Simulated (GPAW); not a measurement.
Two runs on SnBr2 (P-3m1).

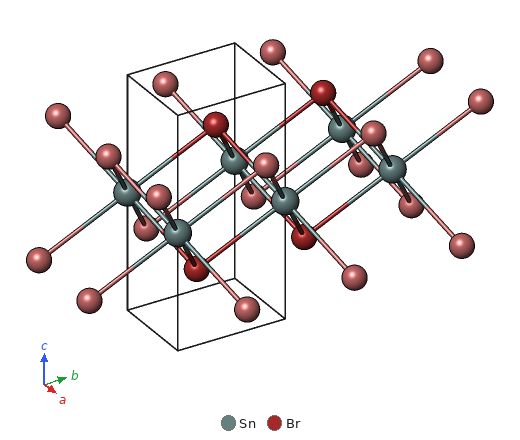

The structure (tin teal, bromine red). 1×2×1 cells are drawn. Some periodic images of atoms are drawn too.

```xyz
3
Lattice="4.3298 0.0000 0.0000 -2.1649 3.7497 0.0000 0.0000 0.0000 6.5599" Properties=species:S:1:pos:R:3 pbc="T T T"
Sn    0.0000    0.0000    3.2800
Br    2.1649    1.2499    1.6072
Br    0.0000    2.4998    4.9528
```

The cell and positions are those that the Materials Project relaxed with its own functionals (PBE, PBE+U or r2SCAN), kept fixed.

The first (GPAW, G0W0 on LDA, PAW, 3×3×2 mesh, 166 bands, screening to 78 eV, Godby-Needs plasmon pole) moved the gap on the mesh from 1.75 eV to 2.80 eV.

What gap does the second give (GPAW, one-shot Hartree-Fock on LDA, PAW, 3×3×2 mesh, static)?

7.93 eV, that is +5.13 eV from the first. Without screening, exchange opens the gap far too much.

The 3×3×2 mesh is coarse for this cell, which bears on the long-range parts of exchange and screening.

Measured cost of this study's runs, whether or not they are used above (GPAW, SnBr2, 3 atoms, cutoff 450 eV), all on 4 MPI ranks of Arm Neoverse V1, shared host:

| run | level | k-mesh | bands | screening cutoff | frequencies | wall time |
| --- | --- | --- | --- | --- | --- | --- |
| SCF | LDA | 6×6×4 | – | – | – | 9.7 s |
| states at fixed density | LDA | 3×3×2 | 368 | – | – | 40 s |
| G0W0 | LDA | 3×3×2 | 166 | 78 eV | plasmon pole | 36 s |
| hybrid levels | Hartree-Fock on LDA | 3×3×2 | – | – | – | 3.4 s |

Each time is that of one step. Some steps read the files of earlier runs, which need not all be listed here.

[Paths, hosts, dates, memory and timing lines, banners, echoed tables and standing remarks are left out of the program output.]

[Logs are printed without paths, hosts, clocks, repeated set-up lines and the standing remarks that a program may print on its own settings, such as how far it seeks lower states.]

[Runs of the session that timed out or met a known fault of the program may be left out.]

[Hosts, paths, dates, database ids (printed as entryN), source tags and the programs' standing remarks are cut or masked in the printed files.]
